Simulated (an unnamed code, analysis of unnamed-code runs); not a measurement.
## A hop of Li in Li6Br3N (P2_1/c), charge 0

Aim: the barrier of one jump in Li6Br3N (P2_1/c) at charge 0: V_Li hop (2.7 Å). The model is a cell of 40 host atoms with 1 Li taken out; Li is the atom that moves.

Main program and level: unnamed code; plane-wave PAW DFT, PBEsol; nudged elastic band between two relaxed defect structures.

## (1) The starting structure

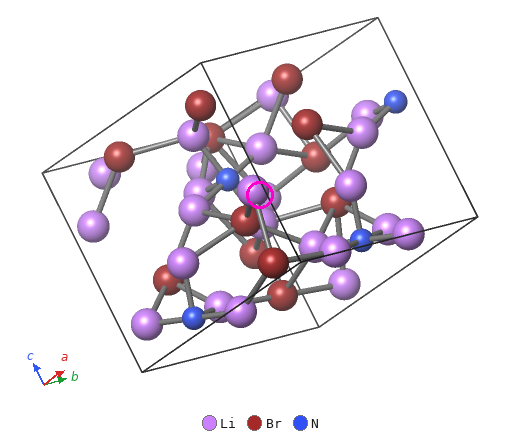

The starting structure, seen from a free direction (lithium purple, bromine red, nitrogen blue). A ring marks the middle of the ideal hop wherever no atom is near it. Bonds to atoms that aren't drawn are left out.

The cell holds 39 atoms: 23 Li, 12 Br and 4 N. Cell: a = 8.816 Å, b = 8.816 Å, c = 10.790 Å, α = 66.5°, β = 113.5°, γ = 88.8°. It derives from Li6Br3N (space group P2_1/c). Nearest the centre at fractional (0.290, 0.329, 0.382): Li16 at 1.33 Å, N36 at 1.37 Å, Li22 at 2.34 Å, Li14 at 2.38 Å, Br30 at 2.62 Å, Br24 at 2.93 Å, Li8 at 3.02 Å, Li1 at 3.06 Å.

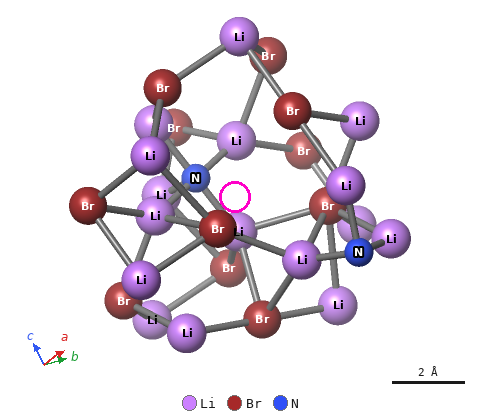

The atoms within 5 Å of the centre. A ring marks the middle of the ideal hop wherever no atom is near it.

As a file:

```xyz
39
Lattice="6.1667 6.2999 -0.0116 -6.1667 6.2999 0.0116 -6.1277 0.0000 8.8814" Properties=species:S:1:pos:R:3 pbc="T T T"
Li   -2.4733    2.7081    6.2096
Li   -2.4733    9.0080    6.2096
Li  -10.7092    5.2734    8.6276
Li   -4.5425    5.2734    8.6160
Li   -1.5852    7.3265    0.2654
Li    4.5815    7.3265    0.2538
Li   -1.4787   10.4764    4.1753
Li   -4.6490    2.1234    4.7061
Li   -4.6490    8.4233    4.7061
Li   -0.9849    4.7947    0.6708
Li   -0.9849   11.0946    0.6708
Li   -6.7182    5.8581    7.1125
Li   -0.5515    5.8581    7.1008
Li   -4.0487    4.6552    5.1115
Li   -4.0487   10.9551    5.1115
Li   -3.6544    3.5918    2.6718
Li   -3.6544    9.8917    2.6718
Li   -5.5762    6.7418    1.7806
Li    0.5905    6.7418    1.7689
Li   -5.1428    1.5053    8.2106
Li   -5.1428    7.8052    8.2106
Li   -2.0790    1.6447    3.7699
Li   -2.0790    7.9446    3.7699
Br   -0.0212    3.0128    2.2969
Br   -0.0212    9.3128    2.2969
Br   -6.1064    3.2871    6.5845
Br   -6.1064    9.5870    6.5845
Br   -9.2518    6.4370    6.7493
Br   -3.0851    6.4370    6.7376
Br   -3.0426    6.1628    2.1438
Br    3.1241    6.1628    2.1321
Br   -3.0834    3.1500    0.0058
Br    3.0834    3.1500   -0.0058
Br   -6.1472    6.2999    4.4465
Br    0.0195    6.2999    4.4349
N    -3.0638    3.1500    4.4407
N    -3.0638    9.4499    4.4407
N     0.0000    0.0000    0.0000
N     0.0000    6.2999    0.0000
```

The cell's shortest repeat is 8.8 Å.

## (2) Relaxation of the start point, charge 0

The ends come first: from an unrelaxed start the top is counted from too high an energy, and the barrier comes out too low. Small random displacements break the symmetry of the ideal sites, so that the defect can distort if it gains by it. The cell holds an odd number of electrons, so the run is spin-polarised with the moment held at 1 μB.

Contents of q0_M1.start/input.yaml:

```yaml
crystal:
  lattice:
    - [6.16672471, 6.29991558, -0.01161901]
    - [-6.16672471, 6.29991558, 0.01161901]
    - [-6.12768378, 0.0, 8.88140991]
  atoms:
    - { symbol: Li, position: [0.36196013, 0.06790239, 0.69955842] }
    - { symbol: Li, position: [0.86196013, 0.56790239, 0.69955842] }
    - { symbol: Li, position: [0.03235465, 0.80470051, 0.9704135] }
    - { symbol: Li, position: [0.53235465, 0.30470051, 0.9704135] }
    - { symbol: Li, position: [0.46764535, 0.69529949, 0.0295865] }
    - { symbol: Li, position: [0.96764535, 0.19529949, 0.0295865] }
    - { symbol: Li, position: [0.94529949, 0.71764535, 0.4704135] }
    - { symbol: Li, position: [0.05470051, 0.28235465, 0.5295865] }
    - { symbol: Li, position: [0.55470051, 0.78235465, 0.5295865] }
    - { symbol: Li, position: [0.3381532, 0.42291461, 0.07542085] }
    - { symbol: Li, position: [0.8381532, 0.92291461, 0.07542085] }
    - { symbol: Li, position: [0.31790239, 0.61196013, 0.80044158] }
    - { symbol: Li, position: [0.81790239, 0.11196013, 0.80044158] }
    - { symbol: Li, position: [0.32708539, 0.4118468, 0.57542085] }
    - { symbol: Li, position: [0.82708539, 0.9118468, 0.57542085] }
    - { symbol: Li, position: [0.13803987, 0.43209761, 0.30044158] }
    - { symbol: Li, position: [0.63803987, 0.93209761, 0.30044158] }
    - { symbol: Li, position: [0.18209761, 0.88803987, 0.19955842] }
    - { symbol: Li, position: [0.68209761, 0.38803987, 0.19955842] }
    - { symbol: Li, position: [0.1618468, 0.07708539, 0.92457915] }
    - { symbol: Li, position: [0.6618468, 0.57708539, 0.92457915] }
    - { symbol: Li, position: [0.17291461, 0.0881532, 0.42457915] }
    - { symbol: Li, position: [0.67291461, 0.5881532, 0.42457915] }
    - { symbol: Br, position: [0.36605329, 0.11218162, 0.25895602] }
    - { symbol: Br, position: [0.86605329, 0.61218162, 0.25895602] }
    - { symbol: Br, position: [0.13394671, 0.38781838, 0.74104398] }
    - { symbol: Br, position: [0.63394671, 0.88781838, 0.74104398] }
    - { symbol: Br, position: [0.13781838, 0.88394671, 0.75895602] }
    - { symbol: Br, position: [0.63781838, 0.38394671, 0.75895602] }
    - { symbol: Br, position: [0.36218162, 0.61605329, 0.24104398] }
    - { symbol: Br, position: [0.86218162, 0.11605329, 0.24104398] }
    - { symbol: Br, position: [0.0, 0.5, 0.0] }
    - { symbol: Br, position: [0.5, 0.0, 0.0] }
    - { symbol: Br, position: [0.25, 0.75, 0.5] }
    - { symbol: Br, position: [0.75, 0.25, 0.5] }
    - { symbol: "N", position: [0.25, 0.25, 0.5] }
    - { symbol: "N", position: [0.75, 0.75, 0.5] }
    - { symbol: "N", position: [0.0, 0.0, 0.0] }
    - { symbol: "N", position: [0.5, 0.5, 0.0] }
basis:
  ecutwfc: 420
  xc_grid: 2
hamiltonian:
  xc: pbesol
kpoints:
  mp_grid: { grid: [1, 1, 1], shift: [0.25, 0.25, 0.25] }
magnetization:
  spin_polarized: true
  initial_magnetization: 1
  spin_locking: { lock_magnetization: hard }
scf:
  occupations: { method: fixed }
  max_iter: 60
output:
  forces: true
relax:
  f_tol: 0.015
  max_steps: 70
  random_displacement: { amplitude: 0.03, seed: 750 }
```

On the command line:

```bash
$ dft run input.yaml --threads 4 --pin off --max-ram 7536MiB --backend cpu --events-out ev --progress --plain --runs-dir out
```

Numbers of over 12 decimals in the logs are rounded to 6 here.

Output:

```text
[... repeated set-up lines and file paths are left out, and long positions are rounded to six places ...]
The last accepted step is kept in <dir> (removed where the run ends without a failure and the disk answers)
Engine: dft, aarch64-unknown-linux-gnu
Pseudopotentials: kind: paw
Pseudopotential: Li, paw, valence charge 3, recommended cutoff 420 eV (normal), Li.paw
Pseudopotential: Br, paw, valence charge 7, recommended cutoff 420 eV (normal), Br.paw
Pseudopotential: N, paw, valence charge 5, recommended cutoff 420 eV (normal), N.paw
Functional definition: PBEsol
  exchange = pbesol_x
  correlation = pbesol_c
Crystal: 39 atoms, lattice volume = 689.186 Å³
Basis set: ecut = 420 eV, 13477 PW (Γ), exchange–correlation on 120×120×150 points (8 copies of the dense FFT grid, shifted against one another)
Bands: 126, of which v1, the nominal top of the filled ones, is band 87 counted from 1 (86 counted from 0)
Symmetry: 1 space group operations
k-points: 1
Non-local potential: Li, projectors of the file, l = 0: 3, l = 1: 2, l = 2: 1
Non-local potential: Br, projectors of the file, l = 0: 2, l = 1: 2, l = 2: 2
Non-local potential: N, projectors of the file, l = 0: 2, l = 1: 2, l = 2: 1
PAW form: soft (Blöchl's): semilocal exchange-correlation on the pseudo side does not see the compensation charge
PAW frozen core: Br, regenerated for the run's functional, and the local potential with it (the file was generated under x = pbe(κ = 0.804, μ = 0.219515), c = pbe(β = 0.066725))
PAW frozen core: N, regenerated for the run's functional, and the local potential with it (the file was generated under x = pbe(κ = 0.804, μ = 0.219515), c = pbe(β = 0.066725))
PAW one-centre angular grid: Li, 110 points (default); XC on 64 Gauss nodes
PAW one-centre angular grid: Br, 110 points (default); XC on 64 Gauss nodes
PAW one-centre angular grid: N, 110 points (default); XC on 64 Gauss nodes
Initial density: superposition of atomic densities (chi_scale 0.1, normalization cell, long waves kept (reshape's long-wave potential 0.11 eV rms))
Starting moments: Σ|m| = 1 μB on 39 of 39 sites
Initial wavefunctions: pseudopotential atomic-orbital guess
Functional: x = pbesol(κ = 0.804, μ = 0.123457), c = pbesol(β = 0.046)
SCF iter   1: F=—  HF=-39093.577205 eV  |F-HF|=—  |Δ(HF+E_count)|=         —  Δρ=4.12e-2 (↑3.79e-2 ↓4.12e-2)  dr2=1.03e2  dr2_m=1.58e-1  M=1.000 μB ∫|m|=1.020 μB  β_m=0.30  ethr=3.10e-3  ⟨swp⟩=6.0  Hψ=846  notcnv=0  defer=70
preconditioner: auto → Resta (q_TF=auto, 2.167 Å⁻¹)  ε∞=3.1  [insulator: Δε(μ)=0.219 eV  Ē_g=10.680 eV  n_scr=114 (ndim 8)  ℏωp=15.6 eV  f_vac=0.000  ε∞_Penn≈3.1]
spin=Collinear: Resta preconditioning applied to the charge; magnetization (m = ρ↑ − ρ↓) channel mixes plain (no charge-response kernel on spin).
SCF iter   2: F=—  HF=-39070.833955 eV  |F-HF|=—  |Δ(HF+E_count)|=    2.27e1  Δρ=2.15e-2 (↑1.61e-2 ↓2.15e-2)  dr2=2.44e1  dr2_m=3.73e-1  M=1.000 μB ∫|m|=1.030 μB  β_m=0.38  ethr=3.10e-3  ⟨swp⟩=4.0  Hψ=413  notcnv=0  defer=70
SCF iter   3: F=—  HF=-39064.275708 eV  |F-HF|=—  |Δ(HF+E_count)|=    6.56e0  Δρ=1.44e-2 (↑1.18e-2 ↓1.44e-2)  dr2=7.45e0  dr2_m=5.35e-2  M=1.000 μB ∫|m|=1.042 μB  β_m=0.44  ethr=3.10e-3  ⟨swp⟩=3.0  Hψ=391  notcnv=0  defer=74
SCF iter   4: F=—  HF=-39063.027744 eV  |F-HF|=—  |Δ(HF+E_count)|=    1.25e0  Δρ=1.22e-2 (↑5.91e-3 ↓1.22e-2)  dr2=4.26e0  dr2_m=1.36e-1  M=1.000 μB ∫|m|=1.072 μB  β_m=0.44  ethr=3.10e-3  ⟨swp⟩=2.0  Hψ=378  notcnv=0  defer=72
SCF iter   5: F=—  HF=-39061.917227 eV  |F-HF|=—  |Δ(HF+E_count)|=    1.11e0  Δρ=5.41e-3 (↑2.24e-3 ↓5.41e-3)  dr2=5.11e-1  dr2_m=5.04e-2  M=1.000 μB ∫|m|=1.104 μB  β_m=0.56  ethr=2.46e-3  ⟨swp⟩=2.0  Hψ=338  notcnv=0  defer=72
SCF iter   6: F=—  HF=-39061.876042 eV  |F-HF|=—  |Δ(HF+E_count)|=   4.12e-2  Δρ=1.67e-3 (↑1.22e-3 ↓1.67e-3)  dr2=5.94e-2  dr2_m=3.50e-3  M=1.000 μB ∫|m|=1.090 μB  β_m=0.63  ethr=2.95e-4  ⟨swp⟩=2.5  Hψ=325  notcnv=0  defer=75
SCF iter   7: F=—  HF=-39061.891568 eV  |F-HF|=—  |Δ(HF+E_count)|=   1.55e-2  Δρ=1.90e-3 (↑1.05e-3 ↓1.90e-3)  dr2=9.27e-2  dr2_m=1.85e-3  M=1.000 μB ∫|m|=1.094 μB  β_m=0.50  ethr=3.43e-5  ⟨swp⟩=3.0  Hψ=299  notcnv=0  defer=75
SCF iter   8: F=—  HF=-39061.880853 eV  |F-HF|=—  |Δ(HF+E_count)|=   1.07e-2  Δρ=6.25e-4 (↑2.63e-4 ↓6.25e-4)  dr2=8.37e-3  dr2_m=5.64e-4  M=1.000 μB ∫|m|=1.093 μB  β_m=0.60  ethr=3.43e-5  ⟨swp⟩=2.0  Hψ=295  notcnv=0  defer=75
SCF iter   9: F=—  HF=-39061.881588 eV  |F-HF|=—  |Δ(HF+E_count)|=   7.34e-4  Δρ=5.29e-4 (↑1.16e-4 ↓5.29e-4)  dr2=4.54e-3  dr2_m=3.84e-4  M=1.000 μB ∫|m|=1.095 μB  β_m=0.62  ethr=4.84e-6  ⟨swp⟩=2.0  Hψ=257  notcnv=0  defer=75
SCF iter  10: F=—  HF=-39061.881708 eV  |F-HF|=—  |Δ(HF+E_count)|=   1.20e-4  Δρ=2.88e-4 (↑9.10e-5 ↓2.88e-4)  dr2=1.56e-3  dr2_m=1.04e-4  M=1.000 μB ∫|m|=1.095 μB  β_m=0.51  ethr=2.62e-6  ⟨swp⟩=1.0  Hψ=268  notcnv=0  defer=75
SCF iter  11: F=—  HF=-39061.881628 eV  |F-HF|=—  |Δ(HF+E_count)|=   8.01e-5  Δρ=9.63e-5 (↑2.29e-5 ↓9.63e-5)  dr2=1.39e-4  dr2_m=1.52e-5  M=1.000 μB ∫|m|=1.096 μB  β_m=0.63  ethr=9.01e-7  ⟨swp⟩=2.0  Hψ=287  notcnv=0  defer=75
SCF iter  12: F=—  HF=-39061.881634 eV  |F-HF|=—  |Δ(HF+E_count)|=   6.75e-6  Δρ=3.66e-5 (↑1.08e-5 ↓3.66e-5)  dr2=2.30e-5  dr2_m=2.09e-6  M=1.000 μB ∫|m|=1.096 μB  β_m=0.69  ethr=8.03e-8  ⟨swp⟩=2.0  Hψ=275  notcnv=0  defer=75
SCF iter  13: F=-39061.881635 eV  HF=-39061.881635 eV  |F-HF|=4.86e-7  |Δ(HF+E_count)|=   1.09e-6  Δρ=7.11e-6 (↑5.78e-6 ↓7.11e-6)  dr2=1.08e-6  dr2_m=5.95e-8  M=1.000 μB ∫|m|=1.096 μB  ethr=3.25e-9  ⟨swp⟩=2.0  Hψ=664  notcnv=0
SCF 1 converged in 13 iterations: F = -39061.881635 eV  dr2 = 1.08e-6
  greatest PAW one-centre occupation: 1.000 electrons in one spin orbital (limit 2), on the Li atom at site 6 (counted from 0), in its partial waves of l = 0
relax step   1: F+E_penalty+E_count = -39061.88163494 eV  Δ(F+E_penalty+E_count) = +0.000e0 eV  max|allowed force component| = 8.572e-1 eV/Å  Δτ_max = 0.0000 Å  (13 SCF iters, dr2 threshold 5.63e-6 eV, accepted)
[... the SCF cycles and remarks between the steps are left out from here to the last step ...]
relax step   2: F+E_penalty+E_count = -39062.09760714 eV  Δ(F+E_penalty+E_count) = -2.160e-1 eV  max|allowed force component| = 3.741e-1 eV/Å  Δτ_max = 0.1946 Å  (8 SCF iters, dr2 threshold 4.59e-5 eV, accepted)
relax step   3: F+E_penalty+E_count = -39062.19912387 eV  Δ(F+E_penalty+E_count) = -1.015e-1 eV  max|allowed force component| = 9.249e-2 eV/Å  Δτ_max = 0.1154 Å  (8 SCF iters, dr2 threshold 8.75e-6 eV, accepted)
[...]
SCF iter   5: F=—  HF=-39062.206305 eV  |F-HF|=—  |Δ(HF+E_count)|=   1.40e-4  Δρ=1.75e-5 (↑1.08e-5 ↓1.75e-5)  dr2=4.10e-6  dr2_m=5.33e-7  M=1.000 μB ∫|m|=1.094 μB  β_m=0.57  ethr=9.80e-9  ⟨swp⟩=2.0  Hψ=294  notcnv=0  defer=61
SCF iter   6: F=—  HF=-39062.206306 eV  |F-HF|=—  |Δ(HF+E_count)|=   6.29e-7  Δρ=8.83e-6 (↑3.97e-6 ↓8.83e-6)  dr2=4.55e-7  dr2_m=1.56e-7  M=1.000 μB ∫|m|=1.094 μB  β_m=0.78  ethr=2.37e-9  ⟨swp⟩=2.0  Hψ=294  notcnv=0  defer=61
SCF iter   7: F=—  HF=-39062.206306 eV  |F-HF|=—  |Δ(HF+E_count)|=   3.48e-7  Δρ=3.26e-6 (↑1.88e-6 ↓3.26e-6)  dr2=1.40e-7  dr2_m=1.76e-8  M=1.000 μB ∫|m|=1.094 μB  β_m=0.81  ethr=5.78e-11  ⟨swp⟩=4.0  Hψ=708  notcnv=0
SCF iter   8: F=—  HF=-39062.206306 eV  |F-HF|=—  |Δ(HF+E_count)|=   3.04e-8  Δρ=2.37e-6 (↑1.92e-6 ↓2.37e-6)  dr2=1.59e-7  dr2_m=2.37e-9  M=1.000 μB ∫|m|=1.094 μB  β_m=0.65  ethr=5.78e-11  ⟨swp⟩=4.0  Hψ=637  notcnv=0
SCF iter   9: F=-39062.206306 eV  HF=-39062.206306 eV  |F-HF|=7.49e-10  |Δ(HF+E_count)|=   2.55e-8  Δρ=5.59e-7 (↑3.67e-7 ↓5.59e-7)  dr2=4.60e-9  dr2_m=4.36e-10  M=1.000 μB ∫|m|=1.094 μB  ethr=5.78e-11  ⟨swp⟩=2.0  Hψ=600  notcnv=0
SCF 5 converged in 9 iterations: F = -39062.206306 eV  dr2 = 4.60e-9
relax step   5: F+E_penalty+E_count = -39062.20630636 eV  Δ(F+E_penalty+E_count) = -8.243e-4 eV  max|allowed force component| = 1.073e-2 eV/Å  Δτ_max = 0.0183 Å  (9 SCF iters, accepted)
SCF converged after 9 iterations
Stability checked in part: among states of this total moment the steps that led to this state did not find it unstable. No probe was made; neither looks for a lower state of another moment (fixed_total_moment; see scf.lower_state_search)
Magnetization: 1.0000 μB (87.0000 up, 86.0000 down)
Absolute magnetization: 1.0935 μB (∫|ρ↑−ρ↓|, with the PAW one-centre terms)
Spin contamination: 0.0044 ħ² per cell (⟨S²⟩ above its minimum at these occupations)
Per-site moments (μB) at R_I (Å): [(-0.00158401, 0.808009), (-3.384741367519423e-5, 0.789717), (9.725075689891035e-5, 0.785716), [... 36 left out ...]
Free energy (F): -39062.206306 eV
Harris-Foulkes:  -39062.206306 eV  (|F-HF|=7.49e-10)
Internal energy: -39062.206306 eV  (E = F + TS)
E sigma→0 (E₀):  -39062.206306 eV
Fermi energy:    3.147630 (↑ 3.130632, ↓ 3.147630) eV
--- Per-component energies (eV) ---
  E_band       = -2190.234587
  E_kinetic    = 2633.871476
  E_local      = -6547.071571  (includes V_loc(G=0)·N_el)
  E_nonlocal   = 270.432705
  E_hartree    = 1908.094577
  E_xc         = -3630.523191
  E_vxc        = -1879.703925  (∫ρ·V_xc dr)
  E_paw        = -27373.544876  (= ΣΔE_a)
  E_vpaw       = -483.952388  (= ΣTr[D̂ρ^β])
  E_aug_tail   = 0.000542  (compensation charges beyond the density's cutoff)
  E_ewald      = -6324.685609
  E_core_change = 1.219639  (= ΣΔE_core)
  E_smearing   = -0.000000  (= −TS)
  E_closure    = 0.000000  (closes the sum)
  Σ components = -39062.206306   (vs F -39062.206306, Δ=0.00e0)
--- Forces (eV/Å), atoms counted from 1 ---
  atom   1  Li     0.00557332    -0.00628160    -0.00047570
  atom   2  Li    -0.00139220    -0.00063202     0.00093041
  atom   3  Li    -0.00306772     0.00134572    -0.00313228
  atom   4  Li     0.00316637     0.00063751     0.00142380
  atom   5  Li    -0.00515853    -0.00194901    -0.00265514
  atom   6  Li     0.00480120     0.00002213     0.00176371
  atom   7  Li    -0.00084766     0.00173953     0.00215625
  atom   8  Li     0.00423113     0.00109770    -0.00114822
  atom   9  Li    -0.00136781     0.00143698    -0.00064329
  atom  10  Li    -0.00197606    -0.00046001     0.00450563
  atom  11  Li     0.00019284     0.00109276    -0.00294250
  atom  12  Li    -0.00447421     0.00503036    -0.00264507
  atom  13  Li     0.00515169    -0.00080224     0.00271887
  atom  14  Li     0.00113669     0.00392177    -0.01004159
  atom  15  Li    -0.00033146     0.00176925     0.00040622
  atom  16  Li    -0.00142878     0.00560152     0.00018946
  atom  17  Li    -0.00355802     0.00275803    -0.00109349
  atom  18  Li    -0.00492377     0.00160635    -0.00219661
  atom  19  Li     0.00234410    -0.00610837     0.00361274
  atom  20  Li    -0.00108351    -0.00232666     0.00283150
  atom  21  Li     0.00067832    -0.00242325    -0.00571323
  atom  22  Li     0.00471938    -0.00228110     0.00846536
  atom  23  Li     0.00137432    -0.00130451     0.00347540
  atom  24  Br    -0.00742199     0.00239438     0.00319369
  atom  25  Br    -0.00088594    -0.00520916    -0.00152739
  atom  26  Br     0.00496138     0.00291553     0.00204720
  atom  27  Br     0.00023432    -0.00171321    -0.00300214
  atom  28  Br     0.00539301    -0.00221859    -0.00149475
  atom  29  Br    -0.00260244    -0.00276559    -0.00183170
  atom  30  Br     0.00392734     0.00095247    -0.00131695
  atom  31  Br    -0.00541372     0.00313625     0.00363885
  atom  32  Br     0.00143182    -0.00032641     0.00062580
  atom  33  Br     0.00100155     0.00065878     0.00125423
  atom  34  Br     0.00031120    -0.00146514    -0.00138957
  atom  35  Br    -0.00000341     0.00282419    -0.00135701
  atom  36  N     -0.01072656    -0.00251998    -0.00034005
  atom  37  N      0.00457988    -0.00212052    -0.00017088
  atom  38  N     -0.00002157     0.00029475     0.00243662
  atom  39  N      0.00146031     0.00166600    -0.00054133
  max |Σ_I F_I| component: 1.69e-5 eV/Å
--- Relaxed structure (5 steps of the walk, 5 accepted, 0 SCFs on fresh bases) ---
  F+E_penalty+E_count = -39062.20630636 eV   max|allowed force component| = 1.073e-2 eV/Å
  atoms:
    - { symbol: Li, position: [0.376775, 0.070487, 0.705831] }
    - { symbol: Li, position: [0.860921, 0.570726, 0.699550] }
    - { symbol: Li, position: [0.029428, 0.806822, 0.964155] }
    - { symbol: Li, position: [0.530839, 0.303760, 0.971280] }
    - { symbol: Li, position: [0.463707, 0.691060, 0.034561] }
    - { symbol: Li, position: [0.966394, 0.192801, 0.029628] }
    - { symbol: Li, position: [0.943135, 0.718770, 0.468469] }
    - { symbol: Li, position: [0.036694, 0.287689, 0.519993] }
    - { symbol: Li, position: [0.553324, 0.795768, 0.526922] }
    - { symbol: Li, position: [0.344032, 0.412591, 0.088454] }
    - { symbol: Li, position: [0.836176, 0.919118, 0.070397] }
    - { symbol: Li, position: [0.316157, 0.607917, 0.805948] }
    - { symbol: Li, position: [0.814235, 0.114914, 0.793578] }
    - { symbol: Li, position: [0.333430, 0.424080, 0.564296] }
    - { symbol: Li, position: [0.827589, 0.919197, 0.570884] }
    - { symbol: Li, position: [0.141051, 0.427362, 0.292368] }
    - { symbol: Li, position: [0.635334, 0.933999, 0.300345] }
    - { symbol: Li, position: [0.180375, 0.889542, 0.195445] }
    - { symbol: Li, position: [0.682808, 0.381595, 0.206725] }
    - { symbol: Li, position: [0.157685, 0.079612, 0.919284] }
    - { symbol: Li, position: [0.660384, 0.576703, 0.930327] }
    - { symbol: Li, position: [0.194510, 0.077821, 0.428439] }
    - { symbol: Li, position: [0.669726, 0.584475, 0.431039] }
    - { symbol: Br, position: [0.356733, 0.107452, 0.264520] }
    - { symbol: Br, position: [0.874505, 0.606054, 0.261637] }
    - { symbol: Br, position: [0.136509, 0.385577, 0.735389] }
    - { symbol: Br, position: [0.634344, 0.882449, 0.748130] }
    - { symbol: Br, position: [0.143274, 0.889698, 0.756711] }
    - { symbol: Br, position: [0.636600, 0.380914, 0.760615] }
    - { symbol: Br, position: [0.358304, 0.613117, 0.248310] }
    - { symbol: Br, position: [0.871750, 0.114869, 0.247393] }
    - { symbol: Br, position: [0.002810, 0.500116, -0.004019] }
    - { symbol: Br, position: [0.503122, -0.004205, 0.007733] }
    - { symbol: Br, position: [0.252428, 0.746012, 0.505871] }
    - { symbol: Br, position: [0.748581, 0.249081, 0.499118] }
    - { symbol: N, position: [0.240590, 0.251404, 0.502233] }
    - { symbol: N, position: [0.749166, 0.752170, 0.499961] }
    - { symbol: N, position: [-0.002878, 0.000633, -0.004622] }
    - { symbol: N, position: [0.499277, 0.495097, 0.006322] }
```

Wall time 34 s (4 threads of Arm Neoverse V2, shared host); peak memory 1.1 GiB.

[end of part 1 of 4]

[Logs are printed without paths, hosts, clocks, repeated set-up lines and the standing remarks that a program may print on its own settings, such as how far it seeks lower states.]

[Hosts, paths, dates, database ids (printed as entryN), source tags and the programs' standing remarks are cut or masked in the printed files.]
